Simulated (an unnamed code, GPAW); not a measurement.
# Energy-loss spectra of Ba3TiO (model structure) at finite momentum

What would EELS show for Ba3TiO (model structure) at finite q? The cell was made here by substitution or stacking, whether or not such a phase is known. It was built so: All Sn replaced by Ti and Sr replaced by Ba in the Pm-3m structure of Sr3SnO. The cell is first relaxed with the unnamed code.

Calculated with GPAW 26.7.0; DFT, PBE, plane-wave PAW (GPAW data sets), scalar-relativistic, RPA, finite momentum transfer.

### Step 1. Starting point

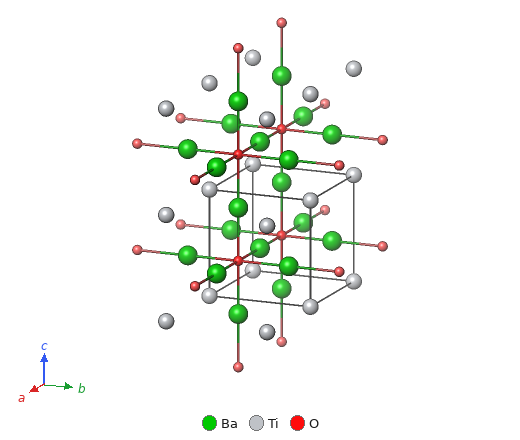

The cell as given, from a free direction (barium green, titanium light grey, oxygen red). 2×1×2 cells are drawn. Some periodic images of atoms are drawn too.

As a file:

```cif
data_structure
_symmetry_space_group_name_H-M 'Pm-3m'
_symmetry_Int_Tables_number 221
_cell_length_a 5.5925
_cell_length_b 5.5925
_cell_length_c 5.5925
_cell_angle_alpha 90.000
_cell_angle_beta 90.000
_cell_angle_gamma 90.000
_cell_volume 174.91
loop_
_atom_site_label
_atom_site_type_symbol
_atom_site_symmetry_multiplicity
_atom_site_Wyckoff_symbol
_atom_site_fract_x
_atom_site_fract_y
_atom_site_fract_z
_atom_site_occupancy
Ba1 Ba 3 c 0.50000 0.50000 0.00000 1
Ti1 Ti 1 a 0.00000 0.00000 0.00000 1
O1 O 1 b 0.50000 0.50000 0.50000 1
```

### Step 2. Relaxation

The structure was built or cut out here, so it is relaxed before any spectrum is computed.

This step: DFT, PBE, plane-wave PAW, default files, scalar-relativistic, relaxation (unnamed code).

The input, input.yaml:

```yaml
crystal:
  lattice:
    - [5.59246582, 0.0, 0.0]
    - [0.0, 5.59246582, 0.0]
    - [0.0, 0.0, 5.59246582]
  atoms:
    - { symbol: Ba, position: [0.5, 0.5, 0.0] }
    - { symbol: Ba, position: [0.5, 0.0, 0.5] }
    - { symbol: Ba, position: [0.0, 0.5, 0.5] }
    - { symbol: Ti, position: [0.0, 0.0, 0.0] }
    - { symbol: O, position: [0.5, 0.5, 0.5] }
kpoints:
  mp_grid: { grid: [4, 4, 4] }
scf:
  occupations: { method: fermi_dirac, width: 0.05 }
hamiltonian:
  xc: pbe
output:
  forces: true
  stress: true
relax:
  f_tol: 0.02
  max_steps: 50
  cell: {}
```

Command:

```sh
dft run input.yaml --threads 1 --pin off --max-ram 4096MiB --backend cpu --events-out ev --progress --plain --runs-dir out
```

Numbers of over 12 decimals in the logs are rounded to 6 here.

The program printed:

```text
Engine: dft, x86_64-unknown-linux-gnu
Pseudopotentials: kind: paw
Pseudopotential: Ba, paw, valence charge 10, recommended cutoff 420 eV (normal), Ba.paw
Pseudopotential: Ti, paw, valence charge 12, recommended cutoff 420 eV (normal), Ti.paw
Pseudopotential: O, paw, valence charge 6, recommended cutoff 420 eV (normal), O.paw
Functional definition: PBE
  parameter kappa = 0.804
[...]
F+E_penalty+E_count = -20915.76251318 eV   max|allowed force component| = 3.865e-30 eV/Å   (the final SCF, on the basis selected at the relaxed cell)
  cell:  # Å, volume = 164.0430 Å³
    - [5.474182, 0, 0]
    - [0, 5.474182, 0.0]
    - [0, 0.0, 5.474182]
  atoms:
    - { symbol: Ba, position: [0.5, 0.5, 0] }
    - { symbol: Ba, position: [0.5, 0, 0.5] }
    - { symbol: Ba, position: [0, 0.5, 0.5] }
    - { symbol: Ti, position: [0, 0, 0] }
    - { symbol: O, position: [0.5, 0.5, 0.5] }
[key lines of the parts left out:]
SCF converged after 6 iterations
Free energy (F): -20915.762513 eV
Fermi energy:    8.638097 eV
P = ⅓ Tr σ = 0.0044 GPa (0.044 kbar)
```

Wall time 22 s (1 thread of Intel Xeon Platinum 8259CL at 2.50GHz (Skylake/Cascade Lake), shared host); peak memory 0.5 GiB.

The steps of the relaxation:

```
step  energy less that of the first step (eV)  largest force component (eV/Å)  pressure (GPa)  volume (Å³)
   1                                   0.0000                          0.0000           -1.61       174.91
   2                                  -0.0603                          0.0000           -0.04       164.53
  3*                                  -0.0569                          0.0000           -0.08       164.53
   4                                  -0.0572                          0.0000            0.01       164.04
  5*                                  -0.0570                          0.0000            0.00       164.04
```

Relaxation steps marked * repeat the geometry before them on a plane-wave basis chosen anew for their cell, so energy and pressure can jump there.

Forces are held to the 48 operations that the run works with; a distortion that breaks them can't arise in this run.

```
conventional cell, symmetrised  before  after  change
                         a (Å)   5.592  5.474  -2.1 %
                         b (Å)   5.592  5.474  -2.1 %
                         c (Å)   5.592  5.474  -2.1 %
              volume (Å³/atom)   34.98  32.81  -6.2 %
```

The relaxed structure:

```xyz
5
Lattice="5.4742 0.0000 0.0000 0.0000 5.4742 0.0000 0.0000 0.0000 5.4742" Properties=species:S:1:pos:R:3 pbc="T T T"
Ba    2.7371    2.7371    0.0000
Ba    2.7371    0.0000    2.7371
Ba    0.0000    2.7371    2.7371
Ti    0.0000    0.0000    0.0000
O     2.7371    2.7371    2.7371
```

The relaxation ends with a pressure of 0.00 GPa.

### Step 3. Ground state

First the ground state: is it a metal or has it a gap?

This step: DFT, PBE, plane-wave PAW (GPAW data sets), scalar-relativistic, ground state (GPAW 26.7.0).

The input, gs.py:

```python
from ase import Atoms
from ase.dft.bandgap import bandgap
from gpaw import GPAW, PW, FermiDirac

atoms = Atoms(['Ba', 'Ba', 'Ba', 'Ti', 'O'],
              cell=[[5.474181970300, 0.000000000000, 0.000000000000],
                    [0.000000000000, 5.474181970300, 0.000000000000],
                    [0.000000000000, 0.000000000000, 5.474181970300]],
              scaled_positions=[[0.500000000000, 0.500000000000, 1.000000000000],
                                [0.500000000000, 0.000000000000, 0.500000000000],
                                [1.000000000000, 0.500000000000, 0.500000000000],
                                [0.000000000000, 0.000000000000, 0.000000000000],
                                [0.500000000000, 0.500000000000, 0.500000000000]],
              pbc=[True, True, True])
atoms.calc = GPAW(mode=PW(500), xc='PBE', kpts={'size': (4, 4, 4), 'gamma': True},
                  occupations=FermiDirac(0.05), maxiter=150, txt='gs.txt')
print('energy (eV)', atoms.get_potential_energy())
print('Fermi level (eV)', atoms.calc.get_fermi_level())
print('valence electrons', atoms.calc.get_number_of_electrons())
print('gap (eV)', bandgap(atoms.calc, output=None)[0])
print('direct gap (eV)', bandgap(atoms.calc, direct=True, output=None)[0])
atoms.calc.write('gs.gpw')
```

Command:

```sh
OMP_NUM_THREADS=1 python gs.py
```

The program printed:

```text
__  _  _
 | _ |_)|_||  |
 |__||  | ||/\| - 26.7.0

Versions:
  Python: 3.12.14
  ASE:    3.29.0
  Numpy:  2.5.5
  Scipy:  1.18.1
  Libxc:  7.0.0

Input parameters:
  mode=PW(ecut=500.0),
  kpts=MonkhorstPack(size=(4, 4, 4), gamma=True),
  maxiter=150,
  occupations=Occupations(name='fermi-dirac', width=0.05, fixmagmom=False),
  xc=XC(name='PBE')

Diagonalizing LCAO Hamiltonian
Converting LCAO to pw mode
[...]
| band index |      eig [eV] | occ [0-2] |
|          0 |       -50.289 |     2.000 |
|        ... |               |           |
|         18 |         5.056 |     2.000 |
|         19 |         5.056 |     2.000 |
[...]
|         30 |         9.915 |     0.000 |
|         31 |         9.915 |     0.000 |

No gap
No difference between direct/indirect transitions

--- standard output ---
energy (eV) -19.351367
Fermi level (eV) 7.120390
valence electrons 48.0
gap (eV) 0.0
direct gap (eV) 0.0
[key lines of the parts left out:]
Converged in 19 steps
Free energy:     -19.401211
dipole moment: (15.822460, -50.474627, 15.822460)  # |e|*Ang
```

This run has no spin polarisation, although Ti can carry a moment.

This step gave:

* energy: -19.35 eV
* Fermi energy: 7.120 eV
* electrons: 48

There are states at the Fermi level within the smearing, so the occupations stay smeared.

### Step 4. Bands for the response

At the fixed density, many empty bands are solved on the mesh of the response, since the spectrum sums over them.

This step: DFT, PBE, plane-wave PAW (GPAW data sets), scalar-relativistic, bands at fixed density (GPAW 26.7.0).

The input, nscf.py:

```python
from ase.dft.bandgap import bandgap
from gpaw import GPAW, FermiDirac

calc = GPAW('gs.gpw').fixed_density(kpts={'size': (6, 6, 6), 'gamma': True}, nbands=83, convergence={'bands': 77},
                                    occupations=FermiDirac(0.05), txt='nscf.txt')
print('gap (eV)', bandgap(calc, output=None)[0])
print('direct gap (eV)', bandgap(calc, direct=True, output=None)[0])
print('top band over the Fermi level (eV)', min(calc.get_eigenvalues(kpt=k)[76] for k in range(len(calc.get_ibz_k_points()))) - calc.get_fermi_level())
calc.write('full.gpw', mode='all')
```

Command:

```sh
OMP_NUM_THREADS=1 python nscf.py
```

The program printed:

```text
Diagonalizing LCAO Hamiltonian
Converting LCAO to pw mode
convergence criteria:
- Maximum integral of absolute [eigenst]ate change: 4e-08 eV^2 / valence electron
maximum number of iterations: 150

SCF iterations
|iter     |      energy | eigst |  dens |
|iter:   1||             | +3.48 |       |
|iter:   2||             | +2.28 |       |
|iter:   3||             | +1.35 |       |
[...]
|iter:  17||             | -6.97 |       |
|iter:  18||             | -7.38 |       |
|iter:  19||             | -7.71c|       |
SCF steps: 19
  __  _  _
 | _ |_)|_||  |
 |__||  | ||/\| - 26.7.0

Versions:
  Python: 3.12.14
  ASE:    3.29.0
  Numpy:  2.5.5
  Scipy:  1.18.1
  Libxc:  7.0.0

Input parameters:
  mode=PW(ecut=500.0),
  convergence={'bands': 77},
  gpts=array([30, 30, 30]),
  kpts=MonkhorstPack(size=(6, 6, 6), gamma=True),
  maxiter=150,
  nbands=83,
  occupations=Occupations(name='fermi-dirac', width=0.05, fixmagmom=False),
  parallel={},
  xc=XC(name='PBE')

--- standard output ---
gap (eV) 0.0
direct gap (eV) 0.0
top band over the Fermi level (eV) 18.784115
```

### Step 5. Loss at finite momentum

The inverse dielectric function at finite momentum is what electrons and inelastic X-rays measure.

This step: DFT, PBE, plane-wave PAW (GPAW data sets), scalar-relativistic, RPA, finite momentum transfer (GPAW 26.7.0).

The input, eels.py:

```python
import numpy as np
from gpaw.response.df import DielectricFunction

df = DielectricFunction('full.gpw', frequencies={'type': 'nonlinear', 'domega0': 0.03, 'omega2': 8},
                        ecut=50,
                        eta=0.15,
                        nbands=77,
                        txt='df.txt')
for i, q_c in enumerate([[0.0000000000, 0.1666666667, 0.0000000000], [0.0000000000, 0.3333333333, 0.0000000000], [0.0000000000, 0.5000000000, 0.0000000000]]):
    df.get_eels_spectrum(xc='RPA', q_c=np.array(q_c), filename=f'eels_{i}.csv')
```

Command:

```sh
OMP_NUM_THREADS=1 python eels.py
```

The program printed:

```text
Using integrator: PointIntegrator
NonLinearFrequencyDescriptor(from 0.000 to 77.986 eV, 517 points)
Nonperiodic BCs:  [False False False]
Using integrator: PointIntegrator
NonLinearFrequencyDescriptor(from 0.000 to 77.986 eV, 517 points)
Nonperiodic BCs:  [False False False]
Using integrator: PointIntegrator

Calculating chi0 body with:
    Ground state adapter containing:
    Number of spins: 1
    Number of kpoints: 216
    Number of irreducible kpoints: 20
    Number of completely occupied states: 21
    Number of partially occupied states: 29

    Linear response parametrization:
    q_c: [0.0, 0.1666666667, 0.0]
    Number of frequency points: 517
    Planewave cutoff: 50.0
    Number of bands: 77
    Number of planewaves: 130
    Broadening (eta): 0.15

Integrating chi0 body.

Symmetries of q_c:
    Direct symmetries (Uq -> q): 8
    Indirect symmetries (TUq -> q): 0
In total 8 allowed symmetries.

60 groups of equivalent kpoints. 72.222222% reduction.

Integral kind: spectral function
```

This step gave:

| Property | Result |
| --- | --- |
| centre of weight of the strongest loss peak in the window | 9.557 eV |

The momentum lies along (0.00, 1.00, 0.00); shown as far as the bands summed reach, 19 eV; sum at mesh points, not converged in k. Loss function −Im 1/ε(q,E) against energy loss; read off at these points:

```
energy loss (eV)  q = 0.19 Å⁻¹  q = 0.38 Å⁻¹  q = 0.57 Å⁻¹
             0.0             0             0             0
             1.0        0.0331        0.0350        0.0374
             2.0        0.0869        0.0962        0.0917
             3.0         0.167         0.146         0.148
             4.0         0.344         0.378         0.341
             5.0         0.355         0.352         0.326
             6.0         0.427         0.377         0.301
             7.0         0.507         0.554         0.454
             7.4         0.627         0.563         0.556
             8.0         0.643         0.681         0.554
             9.0         0.976         0.880         0.713
             9.3          1.11         0.801         0.679
             9.8         0.907         0.982         0.670
            10.0         0.970         0.878         0.735
            10.3          1.07         0.963         0.924
            10.4          1.02         0.946         0.931
            11.0         0.715         0.602         0.652
            12.0         0.469         0.469         0.434
            13.0         0.480         0.437         0.434
            14.0         0.383         0.404         0.393
            15.0         0.376         0.377         0.378
            16.0         0.563         0.512         0.477
            16.4         0.601         0.545         0.496
            17.0         0.556         0.488         0.445
            18.0         0.562         0.565         0.527
```

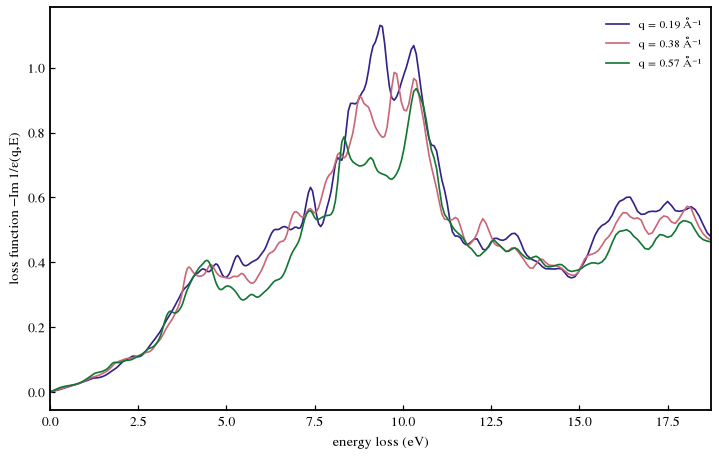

Loss function −Im 1/ε(q,E) against energy loss.

The most distinct maxima of the loss function −Im 1/ε(q,E) (q = 0.19 Å⁻¹) lie at 9.35, 10.31 and 16.44 eV, the highest at 9.35 eV.

### Step 6. Results

* centre of weight of the strongest loss peak in the window (loss at finite momentum, q = 0.19 per Å): 9.56 eV

What this shows: At q = 0.19 Å⁻¹ the loss function has distinct maxima near 7.4 eV, 9.4 eV, 10.3 eV and 16.4 eV. Heights and fine structure depend on the k-mesh and the broadening typed. Spin-orbit coupling is left out although heavy atoms are present. The run has no spin polarisation; a magnetic or correlated state could open a gap and remove the low-energy features. The window ends at 19 eV, and stronger loss can lie above it. 

[Machine, clock and banner lines and Python warnings are left out of the logs.]

[Logs are printed without paths, hosts, clocks, repeated set-up lines and the standing remarks that a program may print on its own settings, such as how far it seeks lower states.]

[Hosts, paths, dates, database ids (printed as entryN), source tags and the programs' standing remarks are cut or masked in the printed files.]
